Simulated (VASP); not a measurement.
# CsI: the relaxed cell at several levels

How close do the usual functionals, with and without dispersion, come to the cell of CsI? The levels: LDA, PBEsol, PBE, r2SCAN, PBE + D3(BJ), r2SCAN + rVV10, RPBE and rev-vdW-DF2. LASPH is on for some levels and off for others; the table marks which. The start is a cell from a database of measured crystal structures.

Method: LDA; plane waves and PAW (Cs_sv, I), in the first sound run; inputs show where later runs differ, in VASP 6.6.1.

## Step 1: The structure

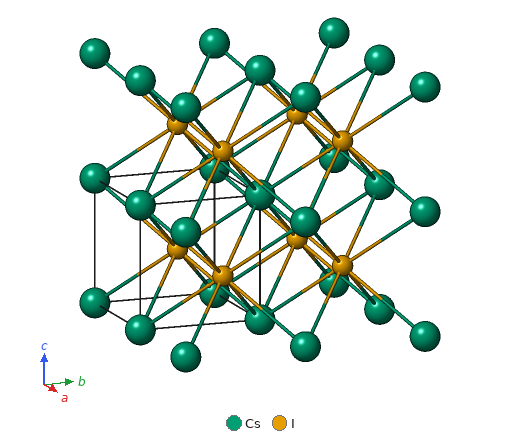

Start, viewed slightly off an axis; caesium teal, iodine orange. 2×2×2 cells are drawn. Some periodic images of atoms are drawn too.

Coordinates:

```cif
data_structure
_symmetry_space_group_name_H-M 'Pm-3m'
_symmetry_Int_Tables_number 221
_cell_length_a 4.5667
_cell_length_b 4.5667
_cell_length_c 4.5667
_cell_angle_alpha 90.000
_cell_angle_beta 90.000
_cell_angle_gamma 90.000
_cell_volume 95.24
loop_
_atom_site_label
_atom_site_type_symbol
_atom_site_symmetry_multiplicity
_atom_site_Wyckoff_symbol
_atom_site_fract_x
_atom_site_fract_y
_atom_site_fract_z
_atom_site_occupancy
Cs1 Cs 1 a 0.00000 0.00000 0.00000 1
I1 I 1 b 0.50000 0.50000 0.50000 1
```

## Step 2: Relaxation with LDA

The start need not lie at this functional's minimum. ISIF = 3 frees volume, shape and positions, and EDIFFG sets the threshold on forces and stress at which the search stops. LDA, the lowest rung, knows the local density alone.

Input file INCAR:

```
SYSTEM = CsI
PREC = Accurate
ENCUT = 520
EDIFF = 1E-06
NELM = 100
ISMEAR = -1
SIGMA = 0.05
LREAL = .FALSE.
ALGO = Normal
GGA = CA
NBANDS = 14
LORBIT = 11
LWAVE = .FALSE.
LCHARG = .FALSE.
KPAR = 2
IBRION = 2
NSW = 60
ISIF = 3
EDIFFG = -0.01
```

Input file POSCAR:

```
CsI
1.0
    4.5667000000      0.0000000000      0.0000000000
    0.0000000000      4.5667000000      0.0000000000
    0.0000000000      0.0000000000      4.5667000000
Cs I
1 1
Direct
    0.0000000000      0.0000000000      0.0000000000
    0.5000000000      0.5000000000      0.5000000000
```

Input file KPOINTS:

```
Automatic mesh
0
Gamma
5 5 5
0 0 0
```

PAW data sets: Cs_sv and I (PBE family, release 64).

Command:

```sh
mpirun -np 2 vasp_std
```

What it wrote:

```text
[banner, memory and clock lines left out]
running    2 mpi-ranks, on    1 nodes
 distrk:  each k-point on    1 cores,    2 groups
 distr:  one band on    1 cores,    1 groups

 POSCAR found type information on POSCAR CsI
 POSCAR found :  2 types and       2 ions
|                                                                             |
|               ----> ADVICE to this user running VASP <----                  |
|                                                                             |
|     You enforced a specific xc type in the INCAR file but a different       |
|     [... a line on the potential file left out ...]
|     I HOPE YOU KNOW WHAT YOU ARE DOING!                                     |
|                                                                             |

 LDA part: xc-table for (Slater(with rela. corr.)+CA(PZ))
 , standard interpolation
 POSCAR, INCAR and KPOINTS ok, starting setup
 FFT: planning ... GRIDC
 FFT: planning ... GRID_SOFT
 FFT: planning ... GRID
 WAVECAR not read
 entering main loop
       N       E                     dE             d eps       ncg     rms          rms(c)
DAV:   1     0.859325056520E+02    0.85933E+02   -0.63841E+03   280   0.962E+02
DAV:   2     0.174725569165E+01   -0.84185E+02   -0.77658E+02   398   0.149E+02
DAV:   3    -0.622962139887E+01   -0.79769E+01   -0.79511E+01   352   0.511E+01
DAV:   4    -0.634201446078E+01   -0.11239E+00   -0.11238E+00   344   0.741E+00
DAV:   5    -0.634319242760E+01   -0.11780E-02   -0.11780E-02   360   0.731E-01    0.123E+00
DAV:   6    -0.621905549317E+01    0.12414E+00   -0.10188E-01   340   0.165E+00    0.759E-01
DAV:   7    -0.618791819074E+01    0.31137E-01   -0.75339E-02   340   0.138E+00    0.413E-01
DAV:   8    -0.618707255490E+01    0.84564E-03   -0.81398E-03   346   0.470E-01    0.644E-02
DAV:   9    -0.618688170374E+01    0.19085E-03   -0.46935E-04   346   0.124E-01    0.386E-02
DAV:  10    -0.618690332632E+01   -0.21623E-04   -0.12724E-04   310   0.511E-02    0.295E-02
DAV:  11    -0.618689799667E+01    0.53296E-05   -0.41205E-05   328   0.301E-02    0.920E-03
DAV:  12    -0.618689691420E+01    0.10825E-05   -0.40464E-06   334   0.118E-02    0.203E-03
DAV:  13    -0.618689695265E+01   -0.38444E-07   -0.23173E-07   146   0.277E-03
   1 F= -.61868970E+01 E0= -.61868970E+01  d E =-.618690E+01
 curvature:   0.00 expect dE= 0.000E+00 dE for cont linesearch  0.000E+00
 trial: gam= 0.00000 g(F)=  0.000E+00 g(S)=  0.465E-01 ort = 0.000E+00 (trialstep = 0.100E+01)
 search vector abs. value=  0.465E-01
 bond charge predicted
       N       E                     dE             d eps       ncg     rms          rms(c)
DAV:   1    -0.653722956488E+01   -0.35033E+00   -0.52988E+00   298   0.122E+01    0.246E+00
DAV:   2    -0.628871582065E+01    0.24851E+00   -0.30870E-01   280   0.297E+00    0.109E+00
DAV:   3    -0.622313544295E+01    0.65580E-01   -0.20088E-01   298   0.225E+00    0.569E-01
DAV:   4    -0.622281908276E+01    0.31636E-03   -0.25398E-03   286   0.309E-01    0.534E-01
DAV:   5    -0.622226042536E+01    0.55866E-03   -0.11802E-03   334   0.183E-01    0.844E-02
DAV:   6    -0.622214723256E+01    0.11319E-03   -0.32364E-04   286   0.938E-02    0.923E-02
DAV:   7    -0.622215112844E+01   -0.38959E-05   -0.54077E-05   340   0.383E-02    0.193E-01
DAV:   8    -0.622214520717E+01    0.59213E-05   -0.31468E-06   280   0.112E-02    0.114E-01
DAV:   9    -0.622213915962E+01    0.60475E-05   -0.86605E-06   304   0.171E-02    0.125E-02
DAV:  10    -0.622213918303E+01   -0.23404E-07   -0.16670E-07   140   0.309E-03
   2 F= -.62221392E+01 E0= -.62221392E+01  d E =-.352422E-01
[...]
3 F= -.62311777E+01 E0= -.62311777E+01  d E =-.442807E-01
 curvature:  -0.91 expect dE=-0.783E-04 dE for cont linesearch -0.783E-04
 ZBRENT: extrapolating
 opt :   1.7746  next Energy=    -6.231247 (dE=-0.443E-01)
 bond charge predicted
       N       E                     dE             d eps       ncg     rms          rms(c)
DAV:   1    -0.623277750539E+01   -0.15998E-02   -0.25694E-02   298   0.840E-01    0.172E-01
DAV:   2    -0.623157172041E+01    0.12058E-02   -0.15204E-03   280   0.210E-01    0.762E-02
DAV:   3    -0.623124826717E+01    0.32345E-03   -0.97524E-04   298   0.159E-01    0.390E-02
DAV:   4    -0.623124696478E+01    0.13024E-05   -0.11905E-05   298   0.212E-02    0.376E-02
DAV:   5    -0.623124421980E+01    0.27450E-05   -0.60459E-06   322   0.133E-02    0.109E-02
DAV:   6    -0.623124367229E+01    0.54751E-06   -0.12089E-06   140   0.604E-03
   4 F= -.62312437E+01 E0= -.62312437E+01  d E =-.443467E-01
 curvature:  -0.80 expect dE=-0.109E-05 dE for cont linesearch -0.109E-05
 trial: gam= 0.00000 g(F)=  0.389E-66 g(S)=  0.136E-05 ort =-0.252E-03 (trialstep = 0.115E+01)
 search vector abs. value=  0.136E-05
 reached required accuracy - stopping structural energy minimisation
```

Run time: 24 s. Hardware: 2 MPI ranks of Intel Xeon Platinum 8488C (Sapphire Rapids), shared host; peak memory 0.34 GiB; 38 s of CPU time.

The logs omit lines about the potential files and the build; timing stands in the text.

Parts of OUTCAR (step 2):

```text
ion  position               nearest neighbor table
   1  0.000  0.000  0.000-
   2  0.500  0.500  0.500-

  LATTYP: Found a simple cubic cell.
 ALAT       =     4.5667000000

 Subroutine GETGRP returns: Found 48 space group operations
 (whereof 48 operations were pure point group operations)

The static configuration has the point symmetry O_h .

 Found     10 irreducible k-points:

   k-points           NKPTS =     10   k-points in BZ     NKDIM =     10   number of bands    NBANDS=     14

   dimension x,y,z NGX =    36 NGY =   36 NGZ =   36
   dimension x,y,z NGXF=    72 NGYF=   72 NGZF=   72

   ENCUT  =  520.0 eV  38.22 Ry    6.18 a.u.   8.49  8.49  8.49*2*pi/ulx,y,z

   NELECT =      16.0000    total number of electrons

 k-points in reciprocal lattice and weights: Automatic mesh
   0.00000000  0.00000000  0.00000000       0.008
   0.20000000  0.00000000  0.00000000       0.048
   0.40000000  0.00000000  0.00000000       0.048
   0.20000000  0.20000000  0.00000000       0.096
   0.40000000  0.20000000  0.00000000       0.192
   0.40000000  0.40000000  0.00000000       0.096
   0.20000000  0.20000000  0.20000000       0.064
   0.40000000  0.20000000  0.20000000       0.192
   0.40000000  0.40000000  0.20000000       0.192
   0.40000000  0.40000000  0.40000000       0.064

 average (electrostatic) potential at core
       1 -48.3172       2 -92.4909

 E-fermi :   2.3010

 k-point     1 :       0.0000    0.0000    0.0000
  band No.  band energies     occupation
    ...
      4      -5.6882      2.00000
      5      -5.6882      2.00000
      6       1.1613      2.00000
      7       1.1613      2.00000
      8       1.1613      2.00000
      9       4.9913      0.00000
     10       4.9913      0.00000
     11       5.1476      0.00000
     12       9.1228      0.00000
     13       9.1228      0.00000
    ...

 k-point     2 :       0.2000    0.0000    0.0000
  band No.  band energies     occupation
    ...
      4      -5.6533      2.00000
      5      -5.6533      2.00000
      6       0.3657      2.00000
      7       1.0735      2.00000
      8       1.0735      2.00000
      9       5.2514      0.00000
     10       5.8264      0.00000
     11       6.2436      0.00000
     12       9.0090      0.00000
     13       9.0090      0.00000
    ...

 k-point     3 :       0.4000    0.0000    0.0000
  band No.  band energies     occupation
    ...
      4      -5.5951      2.00000
      5      -5.5951      2.00000
      6      -0.5449      2.00000
      7       0.9261      2.00000
      8       0.9261      2.00000
      9       5.9165      0.00000
     10       7.5298      0.00000
     11       7.9162      0.00000
     12       8.1384      0.00000
     13       9.2120      0.00000
    ...

  Total        0.0043395      0.0043395      0.0043395      0.0000000      0.0000000     -0.0000000
  in kB        0.0810690      0.0810690      0.0810690      0.0000000      0.0000000     -0.0000000
  external PRESSURE =       0.0810690 kB  Pullay stress =       0.0000000 kB

  energy-cutoff  :      520.00
  volume of cell :       85.76
      direct lattice vectors                 reciprocal lattice vectors
     4.409946111 -0.000000000 -0.000000000     0.226760141  0.000000000 -0.000000000
    -0.000000000  4.409946111  0.000000000     0.000000000  0.226760141  0.000000000
     0.000000000 -0.000000000  4.409946111     0.000000000 -0.000000000  0.226760141

 POSITION                                       TOTAL-FORCE (eV/Angst)
 -----------------------------------------------------------------------------------
      0.00000      0.00000      0.00000         0.000000     -0.000000      0.000000
      2.20497      2.20497      2.20497        -0.000000      0.000000      0.000000
 -----------------------------------------------------------------------------------
    total drift:                               -0.000000      0.000000      0.000000

  FREE ENERGIE OF THE ION-ELECTRON SYSTEM (eV)
  ---------------------------------------------------
  free  energy   TOTEN  =        -6.2312436723 eV

  energy  without entropy=       -6.2312436722  energy(sigma->0) =       -6.23124367

 reached required accuracy - stopping structural energy minimisation

 total charge
# of ion       s       p       d       tot
------------------------------------------
    1        1.886   4.655   0.041   6.582
    2        1.499   2.821   0.003   4.323
--------------------------------------------------
tot          3.385   7.476   0.044  10.905

[... 3 further parts left out ...]
```

The gap is read on the k-mesh alone, so it is an upper bound where the band edges lie off the mesh. The PAW data sets were made with PBE, though LDA sets exist; this is a small mismatch. After so large a change of volume the plane waves of the start cell no longer fit, so the final stress carries a basis-set error. The run keeps the 48 symmetry operations of its start, so it cannot find a distortion of lower symmetry.

The steps of the relaxation:

```tsv
step	energy less that of the first step (eV)	largest force (eV/Å)	pressure (GPa)	volume (Å³)
1	0.0000	0.0000	-1.35	95.24
2	-0.0352	0.0000	-0.69	89.82
3	-0.0443	0.0000	-0.06	86.12
4	-0.0443	0.0000	0.01	85.76
```

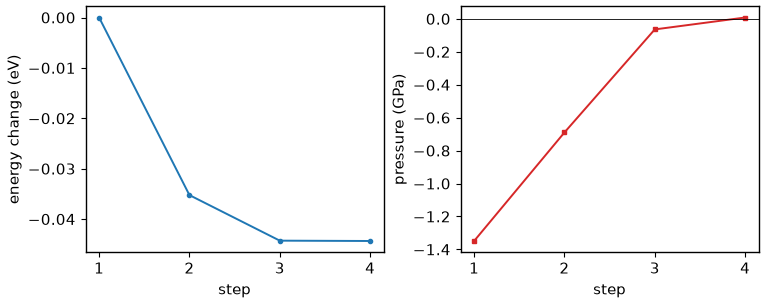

Energy and pressure along the relaxation.

```tsv
conventional cell, symmetrised	before	after	change
a (Å)	4.567	4.410	-3.4 %
b (Å)	4.567	4.410	-3.4 %
c (Å)	4.567	4.410	-3.4 %
volume (Å³/atom)	47.62	42.88	-9.9 %
```

Final coordinates:

```xyz
2
Lattice="4.4099 0.0000 0.0000 0.0000 4.4099 0.0000 0.0000 0.0000 4.4099" Properties=species:S:1:pos:R:3 pbc="T T T"
Cs    0.0000    0.0000    0.0000
I     2.2050    2.2050    2.2050
```

This step gave:

- electrons: 16
- bands: 14
- irreducible k-points: 10
- symmetry operations: 48
- free energy (TOTEN): -6.231 eV
- Fermi energy: 2.301 eV
- pressure: 0.008107 GPa
- metallic: no
- valence top at k: 0.4, 0.4, 0
- conduction bottom at k: 0, 0, 0
- least direct gap at k: 0, 0, 0
- SCF cycles over all ionic steps: 39
- gap on the k-mesh: 3.829 eV
- least direct gap on the k-mesh: 3.83 eV

It ends with forces that vanish by symmetry and a pressure of 0.01 GPa. The volume lies -9.9 % from that of the database's start, which holds the thermal and zero-point expansion of its experiment. LDA is known to overbind. The conventional cell has a = 4.410 Å.

(Part 1 of 3 ends here.)

[Lines on the potential files, build, host, timing and source positions are cut from VASP's logs without a mark.]

[Logs are printed without paths, hosts, clocks, repeated set-up lines and the standing remarks that a program may print on its own settings, such as how far it seeks lower states.]

[Hosts, paths, dates, database ids (printed as entryN), source tags and the programs' standing remarks are cut or masked in the printed files.]

[A measured line is paired with the nearest computed mode of its activity, which favours agreement.]

[In band tables of VASP the shares of atoms and orbitals are scaled to a sum of 1 inside the atoms' spheres.]
